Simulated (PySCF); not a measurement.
**CH₃Cl: fields and orbitals**

For CH₃Cl, the scripts below analyse its density (charges, bond critical points, surface potential), localise its valence orbitals and see where an electron leaves and enters.

Program: PySCF 2.14.0. Level of theory: levels as typed in each script, gas phase, geometry from GFN2-xTB. These are calculated values, not measurements.

**The experiment to reproduce.**

From NIST CCCBDB Release 22 (SRD 101), experimental dipoles, for the gas of CH3Cl: dipole moment 1.87 D.

The results are compared with them further down.

### 1 The starting structure

SMILES `CCl`, 5 atoms, charge 0, spin multiplicity 1.

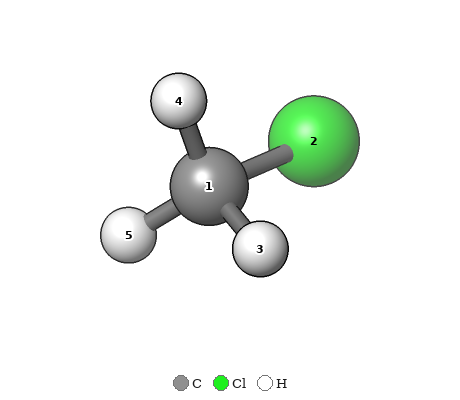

The geometry (carbon grey, chlorine green, hydrogen white); atoms are numbered from 1 in the order of the file.

Geometry (Å):

```xyz
5

C    -1.12281    0.00000    0.00000
Cl    0.65444    0.00000    0.00000
H    -1.46285    0.69042   -0.76544
H    -1.46286   -1.00809   -0.21520
H    -1.46285    0.31769    0.98063
```

### 2 Density, bond paths and surface potential (wB97X/def2-svpd)

File input.py:

```python
import numpy as np
from pyscf import gto, scf, dft
from pyscf.scf import atom_ks, atom_hf
from scipy.linalg import block_diag

def solve(mol, dm0=None, hcore=None):
    mf = (dft.UKS if mol.spin else dft.RKS)(mol, xc='wb97x')
    mf.grids.level = 3
    mf = mf.density_fit(auxbasis='def2-universal-jkfit')
    mf.conv_tol, mf.max_cycle = 1e-8, 80
    if hcore is not None:
        mf.get_hcore = lambda *args: hcore
    mf.kernel(dm0)
    if not mf.converged:
        mf = mf.newton().run(mf.mo_coeff, mf.mo_occ, max_cycle=30)
    assert mf.converged, 'SCF not converged'
    return mf

mol = gto.M(atom='''
C     -1.12281     0.00000     0.00000
Cl     0.65444     0.00000     0.00000
H     -1.46285     0.69042    -0.76544
H     -1.46286    -1.00809    -0.21520
H     -1.46285     0.31769     0.98063
''', basis='def2-svpd', charge=0, spin=0, verbose=4)
mf = solve(mol)
mf.analyze()
# spherically averaged free atoms, for the promolecule
atm = atom_ks.get_atm_nrks(mol, xc='wb97x')
pro = block_diag(*[(atm[a[0]][2] * atm[a[0]][3]) @ atm[a[0]][2].T for a in mol._atom])
np.savez('result.npz', e=mf.e_tot, c=mf.mo_coeff, occ=mf.mo_occ, eps=mf.mo_energy, pro=pro, dip=mf.dip_moment(verbose=0), s2=mf.spin_square()[0])
```

Run with:

```sh
$ OMP_NUM_THREADS=1 python input.py
```

The program printed:

```text
[ENV] PYSCF_TMPDIR <dir>
[ENV] PYSCF_MAX_MEMORY 1375
[INPUT] verbose = 4
[INPUT] num. atoms = 5
[INPUT] num. electrons = 26
[INPUT] charge = 0
[INPUT] spin (= nelec alpha-beta = 2S) = 0
[INPUT] symmetry False subgroup None
[INPUT] Mole.unit = angstrom
[INPUT] Symbol           X                Y                Z      unit          X                Y                Z       unit  Magmom
[INPUT]  1 C     -1.122810000000   0.000000000000   0.000000000000 AA   -2.121803389923   0.000000000000   0.000000000000 Bohr   0.0
[INPUT]  2 Cl     0.654440000000   0.000000000000   0.000000000000 AA    1.236712364960   0.000000000000   0.000000000000 Bohr   0.0
[INPUT]  3 H     -1.462850000000   0.690420000000  -0.765440000000 AA   -2.764385861320   1.304704710922  -1.446471964787 Bohr   0.0
[INPUT]  4 H     -1.462860000000  -1.008090000000  -0.215200000000 AA   -2.764404758581  -1.905014008913  -0.406669062006 Bohr   0.0
[INPUT]  5 H     -1.462850000000   0.317690000000   0.980630000000 AA   -2.764385861320   0.600347092513   1.853122129532 Bohr   0.0

nuclear repulsion = 51.4955233543371
number of shells = 31
number of NR pGTOs = 105
number of NR cGTOs = 71
basis = def2-svpd
ecp = {}

******** <class 'pyscf.df.df_jk.DFRKS'> ********
method = DFRKS
initial guess = minao
damping factor = 0
level_shift factor = 0
DIIS = <class 'pyscf.scf.diis.CDIIS'>
diis_start_cycle = 1
diis_space = 8
diis_damp = 0
SCF conv_tol = 1e-08
SCF conv_tol_grad = None
SCF max_cycles = 80
direct_scf = False
XC library pyscf.dft.libxc version 7.0.0
    S. Lehtola, C. Steigemann, M. J.T. Oliveira, and M. A.L. Marques.,  SoftwareX 7, 1–5 (2018)
XC functionals = wb97x
    J.-D. Chai and M. Head-Gordon.,  J. Chem. Phys. 128, 084106 (2008)
radial grids:
    Treutler-Ahlrichs [JCP 102, 346 (1995); DOI:10.1063/1.469408] (M4) radial grids

becke partition: Becke, JCP 88, 2547 (1988); DOI:10.1063/1.454033
pruning grids: <function nwchem_prune at 0xe4ef68e87600>
grids dens level: 3
symmetrized grids: False
atomic radii adjust function: <function treutler_atomic_radii_adjust at 0xe4ef68ebc540>
small_rho_cutoff = 0
Set gradient conv threshold to 0.0001
Initial guess from minao.
tot grids = 62424
******** <class 'pyscf.df.df.DF'> ********
auxbasis = def2-universal-jkfit
******** <class 'pyscf.df.df.DF'> ********
auxbasis = auxmol.basis = def2-universal-jkfit
init E= -499.915334007316
  HOMO = -0.379144784962883  LUMO = 0.0162195221323445  gap/eV = 10.75841
cycle= 1 E= -499.910488591174  delta_E= 0.00485  |g|= 0.245  |ddm|= 2.17
  HOMO = -0.380939095421492  LUMO = 0.0774167864204061  gap/eV = 12.47250
cycle= 2 E= -499.920679170491  delta_E= -0.0102  |g|=  0.2  |ddm|= 0.561
  HOMO = -0.401557292884883  LUMO = 0.0894329054410536  gap/eV = 13.36052
cycle= 3 E= -499.930560387486  delta_E= -0.00988  |g|= 0.0142  |ddm|= 0.267
  HOMO = -0.40551405125253  LUMO = 0.0901869696558628  gap/eV = 13.48871
cycle= 4 E= -499.930657506297  delta_E= -9.71e-05  |g|= 0.00535  |ddm|= 0.0357
  HOMO = -0.404280773657455  LUMO = 0.0910239247224616  gap/eV = 13.47793
cycle= 5 E= -499.930668484439  delta_E= -1.1e-05  |g|= 0.00107  |ddm|= 0.0127
  HOMO = -0.404530566372393  LUMO = 0.0909459662294143  gap/eV = 13.48260
cycle= 6 E= -499.930669270994  delta_E= -7.87e-07  |g|= 0.000308  |ddm|= 0.00312
  HOMO = -0.404472521145471  LUMO = 0.0909641529405123  gap/eV = 13.48152
cycle= 7 E= -499.930669316777  delta_E= -4.58e-08  |g|= 7.82e-05  |ddm|= 0.000601
  HOMO = -0.404496330470448  LUMO = 0.0909608201641716  gap/eV = 13.48208
cycle= 8 E= -499.930669319955  delta_E= -3.18e-09  |g|= 1.01e-05  |ddm|= 0.000185
  HOMO = -0.404495063758877  LUMO = 0.0909605686163544  gap/eV = 13.48203
Extra cycle  E= -499.930669320021  delta_E= -6.64e-11  |g|= 4.2e-06  |ddm|= 2.99e-05
converged SCF energy = -499.930669320021
**** SCF Summaries ****
Total Energy =                        -499.930669320021366
Nuclear Repulsion Energy =              51.495523354337145
One-electron Energy =                 -790.220528370344596
Two-electron Energy =                  238.794335695986092
Two-electron Coulomb Energy =          273.540954558601925
DFT Exchange-Correlation Energy =      -34.746618862615847
HOMO-LUMO gap [eV] =                    13.482034468345629
**** MO energy ****
MO #1   energy= -101.477750291142  occ= 2
MO #2   energy= -10.331610287798   occ= 2
MO #3   energy= -9.54713857105414  occ= 2
MO #4   energy= -7.31595172530732  occ= 2
MO #5   energy= -7.30522741883999  occ= 2
MO #6   energy= -7.30522738423104  occ= 2
MO #7   energy= -0.986667022943124 occ= 2
MO #8   energy= -0.799741493954476 occ= 2
MO #9   energy= -0.566601892471778 occ= 2
MO #10  energy= -0.566591822040581 occ= 2
MO #11  energy= -0.522231867306198 occ= 2
MO #12  energy= -0.404496661542074 occ= 2
MO #13  energy= -0.404495063758877 occ= 2
MO #14  energy= 0.0909605686163544 occ= 0
MO #15  energy= 0.112731231091612  occ= 0
MO #16  energy= 0.144969378378695  occ= 0
MO #17  energy= 0.144969878646917  occ= 0
MO #18  energy= 0.159689459888021  occ= 0
MO #19  energy= 0.193952519755589  occ= 0
MO #20  energy= 0.206868851695397  occ= 0
MO #21  energy= 0.206870131741586  occ= 0
MO #22  energy= 0.238542884746144  occ= 0
MO #23  energy= 0.238544613237537  occ= 0
MO #24  energy= 0.304490758710336  occ= 0
MO #25  energy= 0.304493005106079  occ= 0
MO #26  energy= 0.312451736471006  occ= 0
MO #27  energy= 0.351259454316966  occ= 0
MO #28  energy= 0.351260635619819  occ= 0
MO #29  energy= 0.401300067558238  occ= 0
MO #30  energy= 0.409329586275236  occ= 0
MO #31  energy= 0.428715223778743  occ= 0
MO #32  energy= 0.432184973877292  occ= 0
MO #33  energy= 0.432188779517213  occ= 0
MO #34  energy= 0.473544299495258  occ= 0
MO #35  energy= 0.482117593586264  occ= 0
MO #36  energy= 0.482118988877773  occ= 0
MO #37  energy= 0.517615619893618  occ= 0
MO #38  energy= 0.527224124885525  occ= 0
MO #39  energy= 0.527226022660728  occ= 0
MO #40  energy= 0.559839402752993  occ= 0
MO #41  energy= 0.559840352454664  occ= 0
MO #42  energy= 0.859659162054553  occ= 0
MO #43  energy= 0.907932554813209  occ= 0
MO #44  energy= 0.917868699953902  occ= 0
MO #45  energy= 0.917881567206544  occ= 0
MO #46  energy= 0.967756585583899  occ= 0
MO #47  energy= 0.967759187732455  occ= 0
MO #48  energy= 1.04458419133943   occ= 0
MO #49  energy= 1.08198610950659   occ= 0
MO #50  energy= 1.08198950359283   occ= 0
MO #51  energy= 1.11189728729153   occ= 0
MO #52  energy= 1.1938129119597    occ= 0
MO #53  energy= 1.22298912680568   occ= 0
MO #54  energy= 1.22299676128458   occ= 0
MO #55  energy= 1.37519633496504   occ= 0
MO #56  energy= 1.37520106480491   occ= 0
MO #57  energy= 1.61935719386238   occ= 0
MO #58  energy= 1.61940254293399   occ= 0
MO #59  energy= 1.63226290874268   occ= 0
MO #60  energy= 1.74500632665739   occ= 0
MO #61  energy= 1.95668033737183   occ= 0
MO #62  energy= 1.95672434889939   occ= 0
MO #63  energy= 2.13114417546334   occ= 0
MO #64  energy= 2.1311619457078    occ= 0
MO #65  energy= 2.20058287923931   occ= 0
...
pop of  1 Cl 3py          1.98336
pop of  1 Cl 3pz          1.98336
pop of  1 Cl 4px          0.00346
pop of  1 Cl 4py          0.00170
pop of  1 Cl 4pz          0.00170
pop of  1 Cl 5px          0.00030
pop of  1 Cl 5py          0.00031
pop of  1 Cl 5pz          0.00031
pop of  1 Cl 3dxy         0.00186
pop of  1 Cl 3dyz         0.00004
pop of  1 Cl 3dz^2        0.00284
pop of  1 Cl 3dxz         0.00186
pop of  1 Cl 3dx2-y2      0.00843
pop of  1 Cl 4dxy         0.00032
pop of  1 Cl 4dyz         0.00001
pop of  1 Cl 4dz^2        0.00012
pop of  1 Cl 4dxz         0.00032
pop of  1 Cl 4dx2-y2      0.00033
pop of  2 H 1s            0.86361
pop of  2 H 2s            0.00786
pop of  2 H 2px           0.00062
pop of  2 H 2py           0.00069
pop of  2 H 2pz           0.00081
pop of  2 H 3px           0.00064
pop of  2 H 3py           0.00046
pop of  2 H 3pz           0.00041
pop of  3 H 1s            0.86362
pop of  3 H 2s            0.00786
pop of  3 H 2px           0.00062
pop of  3 H 2py           0.00129
pop of  3 H 2pz           0.00020
pop of  3 H 3px           0.00064
pop of  3 H 3py           0.00023
pop of  3 H 3pz           0.00064
pop of  4 H 1s            0.86361
pop of  4 H 2s            0.00786
pop of  4 H 2px           0.00062
pop of  4 H 2py           0.00026
pop of  4 H 2pz           0.00123
pop of  4 H 3px           0.00064
pop of  4 H 3py           0.00061
pop of  4 H 3pz           0.00026
 ** Mulliken atomic charges  **
charge of    0C =     -0.24657
charge of    1Cl =     -0.12812
charge of    2H =      0.12490
charge of    3H =      0.12489
charge of    4H =      0.12490
Dipole moment(X, Y, Z, Debye): -2.01464,  0.00003, -0.00002
Spherically averaged atomic KS for {'Cl', 'H', 'C'}

******** <class 'pyscf.scf.atom_ks.AtomSphAverageRKS'> ********
method = AtomSphAverageRKS
initial guess = vsap
damping factor = 0
level_shift factor = 0
diis_start_cycle = 1
diis_space = 12
SCF conv_tol = 1e-09
SCF conv_tol_grad = None
SCF max_cycles = 50
direct_scf = True
direct_scf_tol = 1e-13
XC library pyscf.dft.libxc version 7.0.0
    S. Lehtola, C. Steigemann, M. J.T. Oliveira, and M. A.L. Marques.,  SoftwareX 7, 1–5 (2018)
XC functionals = wb97x
    J.-D. Chai and M. Head-Gordon.,  J. Chem. Phys. 128, 084106 (2008)
radial grids:
    Treutler-Ahlrichs [JCP 102, 346 (1995); DOI:10.1063/1.469408] (M4) radial grids

becke partition: Becke, JCP 88, 2547 (1988); DOI:10.1063/1.454033
pruning grids: <function nwchem_prune at 0xe4ef68e87600>
grids dens level: 3
symmetrized grids: False
atomic radii adjust function: <function treutler_atomic_radii_adjust at 0xe4ef68ebc540>
User specified grid scheme (100, 434)
small_rho_cutoff = 0
Set gradient conv threshold to 3.16228e-05
tot grids = 24752
init E= 13.9670803616899
cycle= 1 E= 13.9477947109842  delta_E= -0.0193  |g|=    0  |ddm|= 0.408
cycle= 2 E= 13.9455642254871  delta_E= -0.00223  |g|=    0  |ddm|= 0.174
cycle= 3 E= 13.9453070193746  delta_E= -0.000257  |g|=    0  |ddm|= 0.0483
cycle= 4 E= 13.9452753863458  delta_E= -3.16e-05  |g|=    0  |ddm|= 0.0202
cycle= 5 E= 13.9452714597684  delta_E= -3.93e-06  |g|=    0  |ddm|= 0.00617
cycle= 6 E= 13.9452709657541  delta_E= -4.94e-07  |g|=    0  |ddm|= 0.00243
cycle= 7 E= 13.9452709033642  delta_E= -6.24e-08  |g|=    0  |ddm|= 0.000799
cycle= 8 E= 13.9452708954619  delta_E= -7.9e-09  |g|=    0  |ddm|= 0.000301
cycle= 9 E= 13.9452708944599  delta_E= -1e-09  |g|=    0  |ddm|= 0.000103
cycle= 10 E= 13.9452708943257  delta_E= -1.34e-10  |g|=    0  |ddm|= 2e-05
Extra cycle  E= 13.9452708943157  delta_E= -9.93e-12  |g|=    0  |ddm|= 1.07e-05
Atomic HF for atom  C  converged. SCF energy = 13.9452708943157

******** <class 'pyscf.scf.atom_ks.AtomSphAverageRKS'> ********
method = AtomSphAverageRKS
initial guess = vsap
damping factor = 0
level_shift factor = 0
diis_start_cycle = 1
diis_space = 12
SCF conv_tol = 1e-09
SCF conv_tol_grad = None
SCF max_cycles = 50
direct_scf = True
direct_scf_tol = 1e-13
XC library pyscf.dft.libxc version 7.0.0
    S. Lehtola, C. Steigemann, M. J.T. Oliveira, and M. A.L. Marques.,  SoftwareX 7, 1–5 (2018)
XC functionals = wb97x
    J.-D. Chai and M. Head-Gordon.,  J. Chem. Phys. 128, 084106 (2008)
radial grids:
    Treutler-Ahlrichs [JCP 102, 346 (1995); DOI:10.1063/1.469408] (M4) radial grids

becke partition: Becke, JCP 88, 2547 (1988); DOI:10.1063/1.454033
pruning grids: <function nwchem_prune at 0xe4ef68e87600>
grids dens level: 3
symmetrized grids: False
atomic radii adjust function: <function treutler_atomic_radii_adjust at 0xe4ef68ebc540>
User specified grid scheme (100, 434)
small_rho_cutoff = 0
Set gradient conv threshold to 3.16228e-05
tot grids = 23744
init E= -408.367334294623
cycle= 1 E= -408.370175318541  delta_E= -0.00284  |g|=    0  |ddm|= 0.141
cycle= 2 E= -408.370427977064  delta_E= -0.000253  |g|=    0  |ddm|= 0.0726
cycle= 3 E= -408.370469479086  delta_E= -4.15e-05  |g|=    0  |ddm|= 0.0238
cycle= 4 E= -408.370476822004  delta_E= -7.34e-06  |g|=    0  |ddm|= 0.0118
cycle= 5 E= -408.370478154227  delta_E= -1.33e-06  |g|=    0  |ddm|= 0.00462
cycle= 6 E= -408.370478397723  delta_E= -2.43e-07  |g|=    0  |ddm|= 0.00208
cycle= 7 E= -408.370478442349  delta_E= -4.46e-08  |g|=    0  |ddm|= 0.000867
cycle= 8 E= -408.370478450534  delta_E= -8.18e-09  |g|=    0  |ddm|= 0.000377
cycle= 9 E= -408.370478452034  delta_E= -1.5e-09  |g|=    0  |ddm|= 0.00016
cycle= 10 E= -408.370478452358  delta_E= -3.23e-10  |g|=    0  |ddm|= 3.8e-05
Extra cycle  E= -408.37047845237  delta_E= -1.23e-11  |g|=    0  |ddm|= 1.47e-05
Atomic HF for atom  Cl  converged. SCF energy = -408.37047845237

******** <class 'pyscf.scf.atom_ks.AtomSphAverageRKS'> ********
method = AtomSphAverageRKS
initial guess = vsap
damping factor = 0
level_shift factor = 0
diis_start_cycle = 1
diis_space = 12
SCF conv_tol = 1e-09
SCF conv_tol_grad = None
SCF max_cycles = 50
direct_scf = True
direct_scf_tol = 1e-13
XC library pyscf.dft.libxc version 7.0.0
    S. Lehtola, C. Steigemann, M. J.T. Oliveira, and M. A.L. Marques.,  SoftwareX 7, 1–5 (2018)
XC functionals = wb97x
    J.-D. Chai and M. Head-Gordon.,  J. Chem. Phys. 128, 084106 (2008)
radial grids:
    Treutler-Ahlrichs [JCP 102, 346 (1995); DOI:10.1063/1.469408] (M4) radial grids

becke partition: Becke, JCP 88, 2547 (1988); DOI:10.1063/1.454033
pruning grids: <function nwchem_prune at 0xe4ef68e87600>
grids dens level: 3
symmetrized grids: False
atomic radii adjust function: <function treutler_atomic_radii_adjust at 0xe4ef68ebc540>
User specified grid scheme (100, 434)
small_rho_cutoff = 0
Set gradient conv threshold to 3.16228e-05
tot grids = 26240
init E= 51.1117008431433
cycle= 1 E= 51.1057792952969  delta_E= -0.00592  |g|=    0  |ddm|= 0.169
cycle= 2 E= 51.1057620083405  delta_E= -1.73e-05  |g|=    0  |ddm|= 0.00891
cycle= 3 E= 51.1057619424966  delta_E= -6.58e-08  |g|=    0  |ddm|= 0.000549
cycle= 4 E= 51.1057619422419  delta_E= -2.55e-10  |g|=    0  |ddm|= 3.42e-05
Extra cycle  E= 51.1057619422409  delta_E= -9.88e-13  |g|=    0  |ddm|= 2.13e-06
Atomic HF for atom  H  converged. SCF energy = 51.1057619422409
```

Run time: 4.3 s. Hardware: 1 thread of Arm Neoverse V1, shared host; peak memory 0.3 GiB.

The free atoms at the end serve only for the promolecule density; their printed energies are not used.

(Continued in part 2 of 3.)
